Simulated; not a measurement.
# Run report: C2H7B, single-point calculation

The run: single-point calculation of C2H7B, multiplicity 3. Method and program: UKS wB97M-V/cc-pVDZ.

Some settings of this run were made unusual or wrong on purpose. The geometry comes from this level: PBE-D4/def2-TZVP.

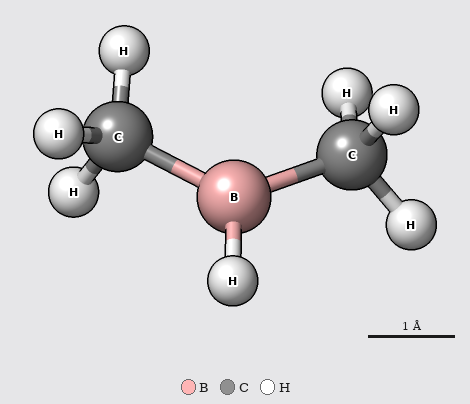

**Figure 1.** The input geometry (ball-and-stick view, seen at a tilt). Bond lengths as drawn: B–C 1.56 Å, B–H 1.21 Å and C–H 1.10 to 1.11 Å.

## What the run reported

| quantity | value |
| --- | --- |
| outcome | converged |
| total energy | −2838.0134 eV |
| ⟨S²⟩ | 2.006 |
| SCF solution under orbital rotations | stable |
| hardware | 2 threads of Arm Neoverse V1, 23 GiB of memory available, shared host |
| wall time | 11 s (CPU time 21 s) |
| peak memory | 0.19 GiB |

## What went wrong

The input was spoiled on purpose: grid. The program still converged; that alone doesn't make its numbers results for the intended system.

## The input
```yaml
crystal:
  periodic: [false, false, false]
  atoms:
    - {symbol: B, position_ang: [-0.287171, -0.490185, -0.015133]}
    - {symbol: C, position_ang: [1.273088, -0.552682, -0.001273]}
    - {symbol: C, position_ang: [-1.100686, 0.842742, 0.006376]}
    - {symbol: H, position_ang: [1.549880, -0.817431, 1.040397]}
    - {symbol: H, position_ang: [1.784092, 0.393560, -0.232002]}
    - {symbol: H, position_ang: [1.692370, -1.364040, -0.615354]}
    - {symbol: H, position_ang: [-1.478154, 0.981900, -1.027692]}
    - {symbol: H, position_ang: [-0.523234, 1.744174, 0.258423]}
    - {symbol: H, position_ang: [-2.008443, 0.795219, 0.627397]}
    - {symbol: H, position_ang: [-0.901743, -1.533247, -0.041138]}
basis:
  gaussian: {orbitals: cc-pVDZ, final_grid: {core_spheres: 1, valence_spheres: 1, degree: 1}}
magnetization: {spin_polarized: true, initial_magnetization: 2}
hamiltonian: {xc: {name: wB97M-V}}
scf: {omitted_lower_state_checks: [starts]}
```

Launched with:
```bash
dft run in.yaml --threads 2 --pin off --events-out ev --progress --plain --max-ram 4352MiB
```

## Output
```
Functional definition: wB97M-V
  name "wB97M-V"
  cite "Mardirossian & Head-Gordon, J. Chem. Phys. 144, 214110 (2016) doi:10.1063/1.4952647"
  cite "Becke, J. Chem. Phys. 107, 8554 (1997) doi:10.1063/1.475007"
  cite "Vydrov & Van Voorhis, J. Chem. Phys. 133, 244103 (2010) doi:10.1063/1.3521275"
  # Of w^i u^j: cxij and so on, Table III.
  parameter omega = 0.3/bohr
  parameter cx = 0.15
  parameter cx01 = 1.007
  parameter cx10 = 0.259
  parameter css00 = 0.443
  parameter css04 = -1.437
  parameter css10 = -4.535
  parameter css20 = -3.390
  parameter css43 = 4.278
  parameter cos00 = 1.000
  parameter cos10 = 1.358
  parameter cos20 = 2.924
  parameter cos21 = -8.812
  parameter cos60 = -1.390
  parameter cos61 = 9.142
  parameter b = 6.0
  parameter c = 0.01
  gx(w, u) = 1 - cx + cx01*u + cx10*w
  gss(w, u) = css00 + css04*u^4 + css10*w + css20*w^2 + css43*w^4*u^3
  gos(w, u) = cos00 + cos10*w + (cos20 + cos21*u)*w^2 + (cos60 + cos61*u)*w^6
  exchange = spin_sum(e_x_unif_sr(omega)*gx(b97_w, b97_u_x)) + cx*exact_x_sr(omega) + exact_x_lr(omega)
  correlation = spin_sum(e_c_pw_mod_same_spin*gss(b97_w, b97_u_same))
      + integral(e_c_pw_mod_opposite_spin*gos(b97_w_opposite, b97_u_opposite)) + vv10(b, c)
these checks for a lower state are left out or cut short: starts
920 factors; their error is unknown
264 factors; integrals over basis functions are off by at most 1.0e-5 eV
mean field evaluation 1: about -2852.9402 eV, gradient 2.6e1 eV
mean field evaluation 2: about -2854.6384 eV, gradient 1.9e1 eV
mean field evaluation 4: about -2856.4868 eV, gradient 4.6e-1 eV
mean field evaluation 8: about -2837.9826 eV, gradient 1.4e0 eV
mean field evaluation 16: about -2838.0133 eV, gradient 2.3e-3 eV
mean field -2838.01329057 eV, -104.2950647538 hartree, gradient 2.5e-5 eV, S^2 2.005817; 0 other end points of the search recorded, 0 dependent functions left out
reference -2838.01341174 eV, -104.2950692070 hartree; 13, 11 occupied and 64, 66 virtual orbitals, 920 factors
Total energy: -2838.01341174 eV, -104.2950692070 hartree
Checks for a lower state left out: starts
```
